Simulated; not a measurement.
Run report: Ta$_{2}$Si, single-point calculation

System: Ta$_{2}$Si (I4/mcm, 6 atoms in the cell).
Method: DFT r2SCAN, scalar-relativistic, plane waves, PAW, no spin polarisation.

The structure derives from a Materials Project entry.

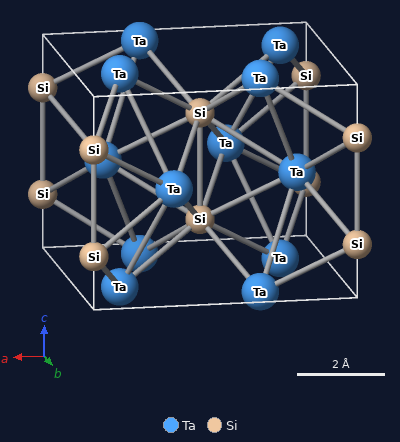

Figure 1. The structure (ball-and-stick view of the cell 2 times as large as that of the calculation, set on its symmetry axes, seen at an oblique angle). An atom can appear more than once, as a periodic image.

The input
```yaml
crystal:
  lattice:
    - [-3.0877629443, 3.0877629443, 2.5236412193]
    - [3.0877629443, -3.0877629443, 2.5236412193]
    - [3.0877629443, 3.0877629443, -2.5236412193]
  atoms:
    - { symbol: Ta, position: [0.66359321, 0.83640679, 0.5] }
    - { symbol: Ta, position: [0.83640679, 0.33640679, 0.17281358] }
    - { symbol: Ta, position: [0.33640679, 0.16359321, 0.5] }
    - { symbol: Ta, position: [0.16359321, 0.66359321, 0.82718642] }
    - { symbol: Si, position: [0.25, 0.25, 0.0] }
    - { symbol: Si, position: [0.75, 0.75, 0.0] }
basis:
  ecutwfc: 500
kpoints:
  mp_grid: { grid: [6, 6, 6] }
hamiltonian:
  xc: r2scan
scf:
  occupations: { method: gaussian, width: 0.1 }
output:
  forces: true
  stress: true
  eigenvalues: true
```

Hardware: 2 threads of Intel Xeon @ 2.50GHz (Skylake/Cascade Lake), 128 GiB of memory available, shared host.

Run as:
```bash
dft run input.yaml --threads 2 --pin off --max-ram 5120MiB --backend cpu --events-out ev --progress --plain --runs-dir out
```

What the program printed
```
Engine: dft, x86_64-unknown-linux-gnu
Pseudopotentials: kind: paw
Pseudopotential: Ta, paw, valence charge 13, recommended cutoff 500 eV (meta_gga), Ta.paw
Pseudopotential: Si, paw, valence charge 4, recommended cutoff 500 eV (meta_gga), Si.paw
Functional definition: r2SCAN
  parameter k0 = 0.174
  parameter k1 = 0.065
  parameter a1 = 4.9479
  exchange = r2scan_x(k0 = k0, k1 = k1, a1 = a1)
  correlation = r2scan_c
Crystal: 6 atoms, lattice volume = 96.244 Å³
Basis set: ecut = 500 eV, 2473 PW (Γ), exchange–correlation on 160×160×160 points (64 copies of the dense FFT grid, shifted against one another)
Bands: 36, of which v1, the nominal top of the filled ones, is band 30 counted from 1 (29 counted from 0)
Symmetry: 16 space group operations
Space group: I4/mcm (ITA 140), of the structure as read, at distance tolerance 4.6e-5 Å
k-points: 30 of 216
Non-local potential: Ta, projectors of the file, l = 0: 3, l = 1: 2, l = 2: 2, l = 3: 1
Non-local potential: Si, projectors of the file, l = 0: 2, l = 1: 2, l = 2: 2
PAW form: soft (Blöchl's): semilocal exchange-correlation on the pseudo side does not see the compensation charge
PAW frozen core: Ta, regenerated for the run's functional (the file was generated under x = pbe(κ = 0.804, μ = 0.2195149727645171), c = pbe(β = 0.06672455060314922))
PAW frozen core: Si, regenerated for the run's functional (the file was generated under x = pbe(κ = 0.804, μ = 0.2195149727645171), c = pbe(β = 0.06672455060314922))
PAW one-centre angular grid: Ta, 590 points (default); XC on 160 Gauss nodes
PAW one-centre angular grid: Si, 302 points (default); XC on 160 Gauss nodes
Initial density: superposition of atomic densities (neutral atoms: chi_scale 0, normalization atom), corrected by the library's trained network
Initial wavefunctions: pseudopotential atomic-orbital guess
Functional: x = r2scan, c = r2scan; τ floored in thin density (d = 2e-4 eV/Å³)
SCF iter   1: F=—  HF=-41058.996144 eV  |F-HF|=—  |Δ(HF+E_count)|=         —  Δρ=6.03e-3  dr2=2.81e-2  dr2_τ=9.81e-2  ethr=1.77e-3  ⟨swp⟩=5.8  Hψ=4613  notcnv=0
preconditioner: auto → Kerker (q_TF=auto, 2.522 Å⁻¹)  [metal: Δε(μ)=0.017 eV  Ē_g=5.780 eV  σ=0.100 eV  W_gap=0.09  n_scr=18 (ndim 8)  ℏωp=20.0 eV  f_vac=0.000  D(μ)=2.03/eV (n_scr^D=12)]
SCF iter   2: F=—  HF=-41059.081609 eV  |F-HF|=—  |Δ(HF+E_count)|=   8.55e-2  Δρ=4.07e-3  dr2=1.07e-2  dr2_τ=7.44e-4  ethr=4.68e-5  ⟨swp⟩=2.0  Hψ=2028  notcnv=0  defer=1
SCF iter   3: F=—  HF=-41059.083687 eV  |F-HF|=—  |Δ(HF+E_count)|=   2.08e-3  Δρ=4.91e-4  dr2=2.28e-4  dr2_τ=1.16e-4  ethr=1.79e-5  ⟨swp⟩=2.0  Hψ=1492  notcnv=0  defer=1
SCF iter   4: F=—  HF=-41059.083710 eV  |F-HF|=—  |Δ(HF+E_count)|=   2.37e-5  Δρ=1.39e-4  dr2=1.55e-5  dr2_τ=8.20e-7  ethr=3.80e-7  ⟨swp⟩=2.3  Hψ=1711  notcnv=0  defer=1
SCF iter   5: F=—  HF=-41059.083711 eV  |F-HF|=—  |Δ(HF+E_count)|=   7.89e-7  Δρ=2.18e-5  dr2=4.55e-7  dr2_τ=1.10e-7  ethr=2.58e-8  ⟨swp⟩=2.7  Hψ=1888  notcnv=0  defer=1
SCF iter   6: F=-41059.083711 eV  HF=-41059.083711 eV  |F-HF|=3.38e-9  |Δ(HF+E_count)|=   5.39e-8  Δρ=8.13e-6  dr2=4.88e-8  dr2_τ=3.96e-9  ethr=1.67e-10  ⟨swp⟩=9.8  Hψ=4828  notcnv=0
SCF 1 converged in 6 iterations: F = -41059.083711 eV  dr2 = 4.88e-8
  greatest PAW one-centre occupation: 0.998 electrons in one spin orbital (limit 2), on the Ta atom at site 3 (counted from 0), in its partial waves of l = 0
SCF converged after 6 iterations
Free energy (F): -41059.083711 eV
Harris-Foulkes:  -41059.083711 eV  (|F-HF|=3.38e-9)
Internal energy: -41059.072748 eV  (E = F + TS)
E sigma→0 (E₀):  -41059.078230 eV
Entropy (-TS):   -0.010963 eV (-1.827 meV/atom)
Fermi energy:    17.490231 eV
--- Per-component energies (eV) ---
  E_band       = -472.522303
  E_kinetic    = 1556.808936
  E_local      = -2485.847091  (includes V_loc(G=0)·N_el)
  E_nonlocal   = 106.724563
  E_hartree    = 892.068179
  E_xc         = -926.282406
  E_vxc        = -995.323886  (∫ρ·V_xc dr)
  E_paw        = -34731.275410  (= ΣΔE_a)
  E_vpaw       = -487.641957  (= ΣTr[D̂ρ^β])
  E_aug_tail   = 0.000329  (compensation charges beyond the density's cutoff)
  E_vtau       = 48.623570  (kinetic-family band-sum trace: ∫τ·v_τ [+ j·A + Jᵃ·Aᵃ] dr)
  E_ewald      = -5468.091862
  E_core_change = -3.177987  (= ΣΔE_core)
  E_smearing   = -0.010963  (= −TS)
  E_closure    = 0.000000  (closes the sum)
  Σ components = -41059.083711   (vs F -41059.083711, Δ=0.00e0)
--- Forces (eV/Å), atoms counted from 1 ---
  atom   1  Ta     0.00220406    -0.00220406     0.00000000
  atom   2  Ta     0.00220406     0.00220406     0.00000000
  atom   3  Ta    -0.00220406     0.00220406    -0.00000000
  atom   4  Ta    -0.00220406    -0.00220406     0.00000000
  atom   5  Si     0.00000000     0.00000000     0.00000000
  atom   6  Si    -0.00000000     0.00000000     0.00000000
  max |Σ_I F_I| component: 1.39e-17 eV/Å
--- Stress (GPa, compression-positive) ---
       -0.814911       0.000000       0.000000
        0.000000      -0.814911       0.000000
        0.000000       0.000000       0.127583
  P = ⅓ Tr σ = -0.5007 GPa (-5.007 kbar)
--- Band table (eV; the first three rows and the last of 30) ---
  k-point 0: bands = ["-52.1710", "-52.1288", "-52.0831", "-52.0831", "-18.2362", "-18.2362", "-18.2270", "-18.1742", "-18.1742", "-18.1386", "-18.1346", "-18.0184", "-17.8763", "-17.6205", "-17.6141", "-17.6141", "4.7970", "9.7343", "12.1471", "12.4592", "12.9426", "12.9426", "14.7702", "14.7702", "14.8001", "14.8001", "14.8599", "15.3135", "17.7288", "17.7975", "18.5205", "18.9705", "18.9705", "19.1928", "19.1928", "19.3266"]
  k-point 1: bands = ["-52.1669", "-52.1286", "-52.0874", "-52.0831", "-18.2730", "-18.2357", "-18.2012", "-18.1933", "-18.1748", "-18.1164", "-18.1014", "-18.0348", "-17.8400", "-17.6532", "-17.6288", "-17.6158", "5.0324", "9.8855", "11.5305", "11.7088", "13.3870", "13.5611", "14.5299", "14.5710", "14.8092", "14.8240", "14.9969", "15.2204", "17.3243", "17.9050", "18.2484", "18.2535", "18.5878", "19.5944", "20.0786", "20.2360"]
  k-point 2: bands = ["-52.1578", "-52.1267", "-52.0985", "-52.0831", "-18.2623", "-18.2443", "-18.2181", "-18.1874", "-18.1761", "-18.1141", "-18.0499", "-18.0494", "-17.7685", "-17.7312", "-17.6553", "-17.6198", "5.6032", "10.2460", "10.3939", "11.2359", "13.4312", "13.7955", "13.9628", "14.4996", "14.6990", "15.0339", "15.2430", "15.4008", "17.6417", "17.7062", "17.7812", "17.8082", "18.3866", "20.1424", "20.7204", "21.2420"]
  k-point 29: bands = ["-52.1227", "-52.1227", "-52.1116", "-52.1093", "-18.3957", "-18.3560", "-18.2178", "-18.1386", "-18.1386", "-18.0442", "-17.9792", "-17.9049", "-17.7540", "-17.7540", "-17.7012", "-17.7012", "6.9264", "9.9020", "10.7851", "10.7851", "11.4590", "13.6995", "13.6995", "13.9909", "15.1382", "15.9828", "16.4059", "16.4140", "16.4231", "16.4231", "17.2953", "17.8631", "18.3055", "18.3055", "20.4668", "21.1302"]
```

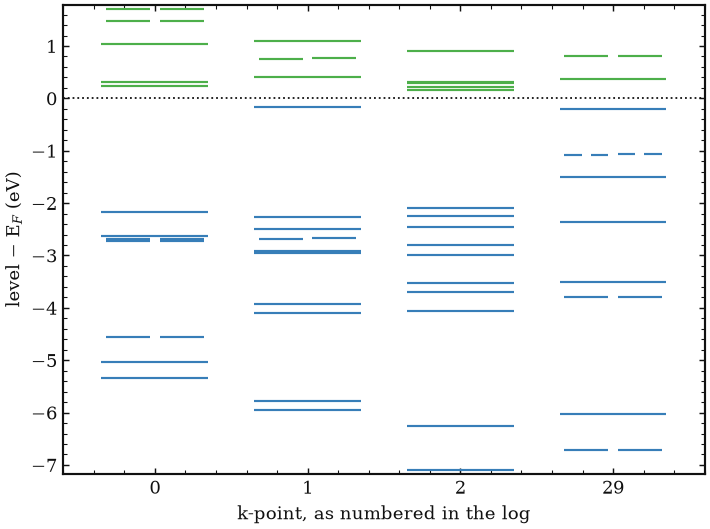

Figure 2. Kohn–Sham levels near the Fermi level (dotted) at the few k-points that the log prints; levels within 0.02 eV of each other stand side by side. The system is metallic on the full mesh.

Key numbers

| quantity | value |
| --- | --- |
| outcome | converged |
| space group (tolerance 0.01 Å) | I4/mcm (140) |
| electrons treated | 60 |
| free energy | −41059.0837 eV |
| Fermi energy | 17.490 eV |
| gap on the k-point mesh | none (metallic) |
| pressure | −0.50 GPa |
| largest force (length of the vector) | 0.003 eV/Å |
| wall time | 6.5 s (CPU time 12 s) |
| peak memory | 0.76 GiB |

Remarks

Spin–orbit coupling is left out, which matters for Ta.
